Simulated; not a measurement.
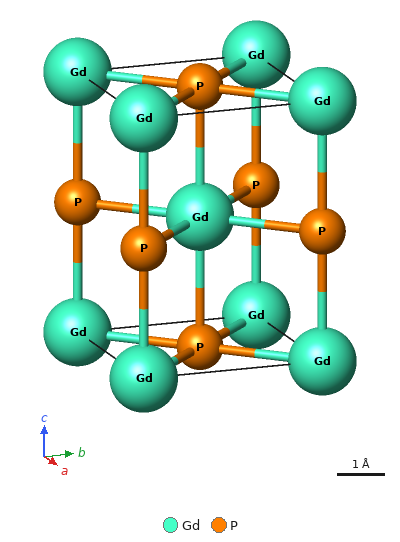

Figure 1. The structure (ball-and-stick view of the cell of the calculation, seen slightly off an axis). Near neighbours in the crystal (not all of them lie inside the picture): Gd has 6 P at 2.87 Å; P has 6 Gd at 2.87 Å.

## Single-point calculation, with input and output: GdP

- system: GdP (Fm-3m, 4 atoms in the cell)
- method: DFT, PBE, all-electron LAPW, scalar-relativistic, spin-polarised

The structure derives from a Materials Project entry. It belongs to a series of runs on one base structure; here: parallel moments, LAPW. Figures and captions count atoms from 1; the log counts them from 0 in places.

Input:
```yaml
crystal:
  lattice:
    - [0.0, -2.8699375197, 2.8699375197]
    - [0.0, 2.8699375197, 2.8699375197]
    - [-5.7398750394, 0.0, 0.0]
  atoms:
    - { symbol: Gd, position: [0.0, 0.0, 0.0], spin: 7.0 }
    - { symbol: Gd, position: [0.5, 0.5, 0.5], spin: 7.0 }
    - { symbol: P, position: [0.0, 0.0, 0.5] }
    - { symbol: P, position: [0.5, 0.5, 0.0] }
magnetization:
  spin_polarized: true
kpoints:
  mp_grid: { grid: [7, 7, 5] }
scf:
  occupations: { method: fermi_dirac, width: 0.05 }
hamiltonian:
  xc: pbe
  pseudopotentials: { kind: all_electron, lapw: { basis_error: 0.001 } }
output:
  forces: true
  stress: true
  eigenvalues: true
  populations: true
```

Command:
```bash
dft run input.yaml --threads 2 --pin off --max-ram 6144MiB --backend cpu --events-out ev --progress --plain --runs-dir out
```

What the program printed:
```
Gd: projections on atomic orbitals take those of the free atom 1s2 2s2 2p6 3s2 3p6 3d10 4s2 4p6 4d10 4f7 5s2 5p6 5d1 6s2, of charge +0.00 (hamiltonian.pseudopotentials.projection_atoms)
P: projections on atomic orbitals take those of the free atom 1s2 2s2 2p6 3s2 3p3, of charge +0.00 (hamiltonian.pseudopotentials.projection_atoms)
LAPW: plane waves up to 7.046 Å⁻¹, error target 1.0e-3 eV per atom; small_component_spin mean_spin; P in spheres of 1.213 Å, 13 of its electrons in bands, Dirac shells []; Gd in spheres of 1.657 Å, 34 of its electrons in bands, Dirac shells [] (how accurate: hamiltonian.pseudopotentials.lapw.basis_error, Limitations)
Engine: dft, aarch64-unknown-linux-gnu
Pseudopotentials: kind: all_electron
Pseudopotential: Gd, LAPW, valence charge 34, lapw/all_electron/scalar/gaussian/Gd, Koelling and Harmon's equation, gaussian nucleus
Pseudopotential: P, LAPW, valence charge 13, lapw/all_electron/scalar/gaussian/P, Koelling and Harmon's equation, gaussian nucleus
Functional definition: PBE
  parameter kappa = 0.804
  parameter beta = 0.06672455060314922
  exchange = pbe_x(kappa = kappa, mu = beta*pi^2/3)
  correlation = pbe_c(beta = beta)
Crystal: 4 atoms, lattice volume = 94.553 Å³
Basis set: ecut = 189.16074326770251 eV, 569 PW (Γ), exchange–correlation at level 2
Bands: 65, of which v1, the nominal top of the filled ones, is band 47 counted from 1 (46 counted from 0)
Symmetry: 32 space group operations
Space group: Fm-3m (ITA 225), of the structure as read, at distance tolerance 4.6e-5 Å
Magnetic group: BNS 225.116 (UNI 1618), of the structure as read, at distance tolerance 4.6e-5 Å
k-points: 30 of 245
Non-local potential: Gd, projectors of the file, none
Non-local potential: P, projectors of the file, none
Initial density: superposition of atomic densities (chi_scale 0.1, normalization cell, long waves kept (reshape's long-wave potential 0.00 eV rms))
Starting moments: Σ|m| = 14 μB on 2 of 4 sites
Initial wavefunctions: plane waves of lowest kinetic energy (no species holds an atomic orbital)
Functional: x = pbe(κ = 0.804, μ = 0.2195149727645171), c = pbe(β = 0.06672455060314922)
iter 1 solved again at ethr=2.66e-3 eV; its pass at ethr=1.00e-1 eV (dr2=2.50e0 eV) is discarded
SCF iter   1: F=—  HF=-632011.351230 eV  |F-HF|=—  |Δ(HF+E_count)|=         —  Δρ=1.94e-2 (↑1.60e-2 ↓1.94e-2)  dr2=2.50e0  dr2_m=2.73e-3  M=14.000 μB ∫|m|=14.236 μB  β_m=0.30  ethr=2.66e-3  ⟨swp⟩=2.0  Hψ=23880  notcnv=0
Mixer restart at iter 1: flushing history
preconditioner: auto → Kerker (q_TF=auto, 2.726 Å⁻¹)  [metal: Δε(μ)=0.082 eV  Ē_g=12.172 eV  σ=0.050 eV  W_gap=0.36  n_scr=36 (ndim 8)  ℏωp=24.7 eV  f_vac=0.000  D(μ)=0.21/eV (n_scr^D=0)]
spin=Collinear: Kerker preconditioning applied to the charge; magnetization (m = ρ↑ − ρ↓) channel mixes plain (no charge-response kernel on spin).
SCF iter   2: F=—  HF=-632011.061894 eV  |F-HF|=—  |Δ(HF+E_count)|=   2.89e-1  Δρ=1.45e-2 (↑1.19e-2 ↓1.45e-2)  dr2=1.39e0  dr2_m=1.75e-3  M=13.994 μB ∫|m|=14.259 μB  β_m=0.53  ethr=2.66e-3  ⟨swp⟩=2.0  Hψ=11718  notcnv=0
SCF iter   3: F=—  HF=-632010.962832 eV  |F-HF|=—  |Δ(HF+E_count)|=   9.91e-2  Δρ=5.20e-3 (↑4.53e-3 ↓5.20e-3)  dr2=1.81e-1  dr2_m=1.66e-4  M=13.968 μB ∫|m|=14.284 μB  β_m=0.76  ethr=1.48e-3  ⟨swp⟩=2.0  Hψ=11082  notcnv=0
iter 4 solved again at ethr=1.15e-5 eV; its pass at ethr=1.93e-4 eV (dr2=1.08e-2 eV) is discarded
SCF iter   4: F=—  HF=-632011.052543 eV  |F-HF|=—  |Δ(HF+E_count)|=         —  Δρ=1.23e-3 (↑1.23e-3 ↓1.07e-3)  dr2=1.08e-2  dr2_m=2.16e-5  M=13.963 μB ∫|m|=14.284 μB  β_m=0.66  ethr=1.15e-5  ⟨swp⟩=2.0  Hψ=19128  notcnv=0
the basis was enlarged: its passes take 15.3 MiB over the memory plan, 2 of 2 planned eigensolver slots
SCF iter   5: F=—  HF=-632011.034062 eV  |F-HF|=—  |Δ(HF+E_count)|=   1.85e-2  Δρ=5.76e-4 (↑5.62e-4 ↓5.76e-4)  dr2=1.06e-3  dr2_m=2.66e-5  M=13.964 μB ∫|m|=14.278 μB  β_m=0.63  ethr=1.15e-5  ⟨swp⟩=2.0  Hψ=11005  notcnv=0
SCF iter   6: F=—  HF=-632011.033907 eV  |F-HF|=—  |Δ(HF+E_count)|=   1.54e-4  Δρ=2.56e-4 (↑2.56e-4 ↓2.41e-4)  dr2=2.54e-4  dr2_m=3.33e-6  M=13.965 μB ∫|m|=14.278 μB  β_m=0.74  ethr=1.12e-6  ⟨swp⟩=3.0  Hψ=11207  notcnv=0
SCF iter   7: F=—  HF=-632011.034047 eV  |F-HF|=—  |Δ(HF+E_count)|=   1.40e-4  Δρ=9.89e-5 (↑9.89e-5 ↓9.81e-5)  dr2=3.78e-5  dr2_m=1.25e-7  M=13.966 μB ∫|m|=14.277 μB  β_m=0.87  ethr=2.71e-7  ⟨swp⟩=2.9  Hψ=11160  notcnv=0
SCF iter   8: F=—  HF=-632011.034076 eV  |F-HF|=—  |Δ(HF+E_count)|=   2.85e-5  Δρ=2.46e-5 (↑2.36e-5 ↓2.46e-5)  dr2=2.51e-6  dr2_m=2.47e-9  M=13.966 μB ∫|m|=14.277 μB  β_m=0.94  ethr=4.02e-8  ⟨swp⟩=3.0  Hψ=11263  notcnv=0
SCF iter   9: F=—  HF=-632011.034078 eV  |F-HF|=—  |Δ(HF+E_count)|=   1.99e-6  Δρ=5.45e-6 (↑4.85e-6 ↓5.45e-6)  dr2=1.65e-7  dr2_m=1.36e-9  M=13.966 μB ∫|m|=14.277 μB  β_m=0.97  ethr=2.67e-9  ⟨swp⟩=3.0  Hψ=11375  notcnv=0
SCF iter  10: F=—  HF=-632011.034078 eV  |F-HF|=—  |Δ(HF+E_count)|=   6.67e-8  Δρ=1.92e-6 (↑1.90e-6 ↓1.92e-6)  dr2=2.53e-8  dr2_m=8.29e-12  M=13.966 μB ∫|m|=14.277 μB  β_m=0.98  ethr=1.76e-10  ⟨swp⟩=2.1  Hψ=11003  notcnv=0
SCF iter  11: F=-632011.034078 eV  HF=-632011.034078 eV  |F-HF|=6.98e-10  |Δ(HF+E_count)|=   1.09e-8  Δρ=9.11e-7 (↑9.11e-7 ↓8.04e-7)  dr2=5.16e-9  dr2_m=8.75e-12  M=13.966 μB ∫|m|=14.277 μB  ethr=2.69e-11  ⟨swp⟩=2.0  Hψ=10998  notcnv=0
SCF 1 converged in 11 iterations: F = -632011.034078 eV  dr2 = 5.16e-9
```

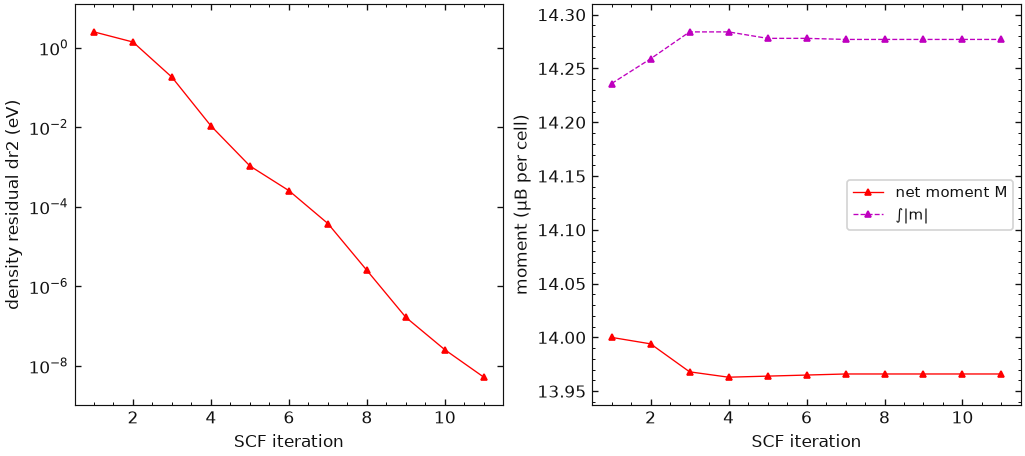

Figure 2. Convergence of the self-consistent field: density residual dr2 and magnetic moment against the SCF iteration. The residual falls at every step. The net moment stays at 14.0 μB per cell.

```
SCF converged after 11 iterations
Magnetization: 13.9659 μB (53.9830 up, 40.0170 down)
Absolute magnetization: 14.2773 μB (∫|ρ↑−ρ↓|)
Spin contamination: 0.0627 ħ² per cell (⟨S²⟩ above its minimum at these occupations)
Per-site moments (μB) at R_I (Å): [(7.010226017589954, 1.6569862081342246), (7.010226017589954, 1.6569862081342246), (-0.07148130232034067, 1.212951268800374), (-0.07148130232034067, 1.212951268800374)]
Free energy (F): -632011.034078 eV
Harris-Foulkes:  -632011.034078 eV  (|F-HF|=6.98e-10)
Internal energy: -632011.030586 eV  (E = F + TS)
E sigma→0 (E₀):  -632011.032332 eV
Entropy (-TS):   -0.003492 eV (-0.873 meV/atom)
Fermi energy:    12.729813 eV
--- Per-component energies (eV) ---
  E_band       = -7434.251340
  E_kinetic    = 685435.078076
  E_xc         = -14875.296942
  E_electrostatic = -1302570.811719  (all electrons and nuclei)
  E_smearing   = -0.003492  (= −TS)
  E_closure    = 0.000000  (closes the sum)
  E_atoms      = -631965.606155  (free atoms, spherical and without spin; not in F)
  Σ components = -632011.034078   (vs F -632011.034078, Δ=0.00e0)
  Basis errors (estimates in eV, not in F): energy 3.6e-4 per atom: plane waves 3.1e-4 (1.7e-4 summed), levels above the bands 8.2e-55, relativity 1.3e-7, radial functions 5.1e-5, core shells 3.6e-8; eigenvalues (radial functions only) 2.0e-6; not estimated: angular momenta, meshes, grids; target (lapw.basis_error) 1.0e-3; muffin-tin radii P 1.213 Å, Gd 1.657 Å
--- Forces (eV/Å), atoms counted from 1 ---
  atom   1  Gd     0.00000000     0.00000000     0.00000000
  atom   2  Gd     0.00000000    -0.00000000     0.00000000
  atom   3  P      0.00000000    -0.00000000    -0.00000000
  atom   4  P      0.00000000     0.00000000    -0.00000000
  max |Σ_I F_I| component: 1.82e-30 eV/Å
--- Stress (GPa, compression-positive) ---
       -0.402805      -0.000000       0.000000
       -0.000000      -0.277474      -0.000000
        0.000000      -0.000000      -0.277474
  P = ⅓ Tr σ = -0.3193 GPa (-3.193 kbar)
--- Band table (eV; the first three rows and the last of 60) ---
  k-point 0 ↑: bands = ["-258.6016", "-258.6016", "-258.5998", "-258.5998", "-258.5998", "-258.5998", "-154.1765", "-154.1765", "-130.1438", "-130.1438", "-130.1438", "-130.1438", "-130.1424", "-130.1424", "-130.1046", "-130.1046", "-130.1030", "-130.1030", "-104.6468", "-104.6468", "-104.6454", "-104.6454", "-104.6454", "-104.6454", "-31.7466", "-31.7285", "-9.3006", "-9.1571", "-9.1571", "-9.0648", "-9.0629", "-9.0629", "2.5414", "3.4922", "8.6225", "8.6236", "8.6236", "8.6573", "8.6573", "8.6787", "8.7089", "8.7358", "8.7375", "8.7375", "8.7381", "8.7602", "8.7603", "8.7603", "10.4824", "12.1628", "12.4202", "12.4202", "13.4433", "13.4433", "13.4439", "14.0978", "14.0978", "14.0981", "14.8654", "14.8673", "16.0290", "16.8874", "17.2101", "17.7561", "17.7561"]
  k-point 1 ↑: bands = ["-258.6016", "-258.6016", "-258.5998", "-258.5998", "-258.5998", "-258.5998", "-154.1765", "-154.1765", "-130.1438", "-130.1438", "-130.1438", "-130.1438", "-130.1424", "-130.1424", "-130.1046", "-130.1046", "-130.1030", "-130.1030", "-104.6468", "-104.6468", "-104.6454", "-104.6454", "-104.6454", "-104.6454", "-31.7449", "-31.7302", "-9.2825", "-9.1482", "-9.1482", "-9.0921", "-9.0719", "-9.0719", "2.7045", "3.5017", "8.6224", "8.6311", "8.6311", "8.6601", "8.6601", "8.6830", "8.7135", "8.7290", "8.7347", "8.7347", "8.7401", "8.7550", "8.7550", "8.7550", "10.1735", "12.0366", "12.3015", "12.3840", "12.3840", "12.9330", "12.9330", "13.8374", "14.9247", "14.9247", "14.9629", "15.8578", "15.8984", "17.6595", "17.7538", "17.7538", "17.9182"]
  k-point 2 ↑: bands = ["-258.6016", "-258.6016", "-258.5998", "-258.5998", "-258.5998", "-258.5998", "-154.1765", "-154.1765", "-130.1438", "-130.1438", "-130.1438", "-130.1438", "-130.1424", "-130.1424", "-130.1046", "-130.1046", "-130.1030", "-130.1030", "-104.6468", "-104.6468", "-104.6454", "-104.6454", "-104.6454", "-104.6454", "-31.7403", "-31.7347", "-9.2310", "-9.1585", "-9.1247", "-9.1247", "-9.0955", "-9.0955", "3.0857", "3.4102", "8.6375", "8.6482", "8.6482", "8.6610", "8.6610", "8.6953", "8.7007", "8.7127", "8.7257", "8.7329", "8.7329", "8.7416", "8.7423", "8.7423", "9.9700", "10.6090", "12.3620", "12.3620", "12.5116", "12.5116", "12.6951", "13.2655", "15.2257", "15.5805", "16.1954", "16.1954", "16.5563", "17.2546", "17.3212", "17.3212", "20.3960"]
  k-point 29 ↓: bands = ["-252.6342", "-252.6342", "-252.6325", "-252.6325", "-252.6325", "-252.6325", "-154.1920", "-154.1920", "-124.2197", "-124.2197", "-124.2197", "-124.2197", "-124.2184", "-124.2184", "-124.2175", "-124.2175", "-124.2158", "-124.2158", "-104.6683", "-104.6683", "-104.6655", "-104.6655", "-104.6655", "-104.6655", "-28.6547", "-28.6543", "-7.0850", "-7.0613", "-7.0444", "-7.0032", "-6.9424", "-6.9335", "3.8082", "3.8225", "10.3240", "10.3716", "10.8700", "11.0459", "11.1089", "11.2078", "13.7076", "13.7160", "13.8353", "13.8360", "13.9073", "13.9182", "13.9196", "13.9290", "13.9495", "13.9504", "13.9726", "13.9739", "14.0692", "14.0721", "15.5934", "15.6466", "17.0583", "17.1523", "17.6947", "17.9242", "18.7427", "18.8104", "18.9549", "19.2023", "21.3999"]
--- Löwdin populations: 4 sites ---
  site symbol       q [e]    m [muB]
     0     Gd     63.5327     7.0951
     1     Gd     63.5327     7.0951
     2      P     15.4305    -0.1152
     3      P     15.4305    -0.1152
  spilling = 0.000466 (of n_electrons = 158.000000)
```

File populations.tsv:
```
# site	symbol	l	j	q_up	q_dn
# orbitals = lowdin
# n_electrons = 158.000000
# spilling = 0.000466
# projection_atom_Gd: 1s2 2s2 2p6 3s2 3p6 3d10 4s2 4p6 4d10 4f7 5s2 5p6 5d1 6s2
# projection_atom_P: 1s2 2s2 2p6 3s2 3p3
0	Gd	0_1S	-	1.000000	1.000000
0	Gd	0_2S	-	0.999993	0.999994
0	Gd	0_3S	-	0.999914	0.999912
0	Gd	0_4S	-	0.999062	0.999069
0	Gd	0_5S	-	0.982460	0.985665
0	Gd	0_6S	-	0.228549	0.216453
0	Gd	1_2P	-	3.000000	3.000000
0	Gd	1_3P	-	2.999999	2.999999
0	Gd	1_4P	-	2.999956	2.999957
0	Gd	1_5P	-	2.993330	2.989598
0	Gd	2_3D	-	4.999998	4.999998
0	Gd	2_4D	-	4.999962	4.999963
0	Gd	2_5D	-	1.120861	0.921987
0	Gd	3_4F	-	6.989812	0.106218
1	Gd	0_1S	-	1.000000	1.000000
1	Gd	0_2S	-	0.999993	0.999994
1	Gd	0_3S	-	0.999914	0.999912
1	Gd	0_4S	-	0.999062	0.999069
1	Gd	0_5S	-	0.982460	0.985665
1	Gd	0_6S	-	0.228549	0.216453
1	Gd	1_2P	-	3.000000	3.000000
1	Gd	1_3P	-	2.999999	2.999999
1	Gd	1_4P	-	2.999956	2.999957
1	Gd	1_5P	-	2.993330	2.989598
1	Gd	2_3D	-	4.999998	4.999998
1	Gd	2_4D	-	4.999962	4.999963
1	Gd	2_5D	-	1.120861	0.921987
1	Gd	3_4F	-	6.989812	0.106218
2	P	0_1S	-	0.999922	0.999921
2	P	0_2S	-	0.994245	0.994162
2	P	0_3S	-	0.746233	0.755643
2	P	1_2P	-	2.999202	2.999168
2	P	1_3P	-	1.918017	2.023951
3	P	0_1S	-	0.999922	0.999921
3	P	0_2S	-	0.994245	0.994162
3	P	0_3S	-	0.746233	0.755643
3	P	1_2P	-	2.999202	2.999168
3	P	1_3P	-	1.918017	2.023951
```

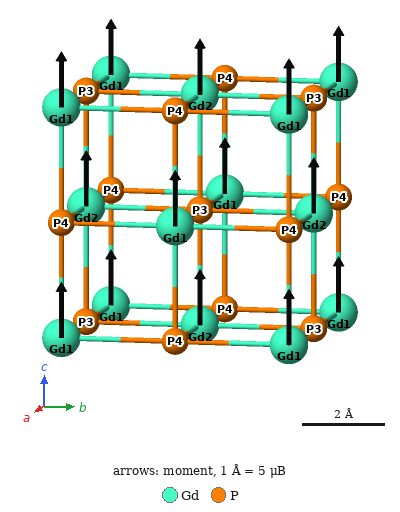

Figure 3. Magnetic moments of the sites as black arrows (ball-and-stick view of the cell 2 times as large as that of the calculation, set on its symmetry axes, seen slightly off an axis; atoms are numbered from 1 in the order of the input); small moments hardly show. The run is collinear, so the axis drawn is arbitrary. Site moments: Gd1, Gd2 (7.01 μB); P3, P4 (−0.07 μB). They are counted near the atoms and needn't add up to the moment of the cell.

Results in brief:

```csv
quantity,value
outcome,converged
space group (tolerance 0.01 Å),Fm-3m (225)
electrons in bands (core shells apart),94
free energy,−632011.0341 eV
Fermi energy,12.730 eV
net moment of the cell,13.97 μB
integrated absolute moment,14.28 μB
pressure,−0.32 GPa
largest force (length of the vector),under 0.001 eV/Å
hardware,"2 threads of Arm Neoverse V1, 24 GiB of memory available, shared host"
wall time,45 s (CPU time 89 s)
peak memory,0.7 GiB
```
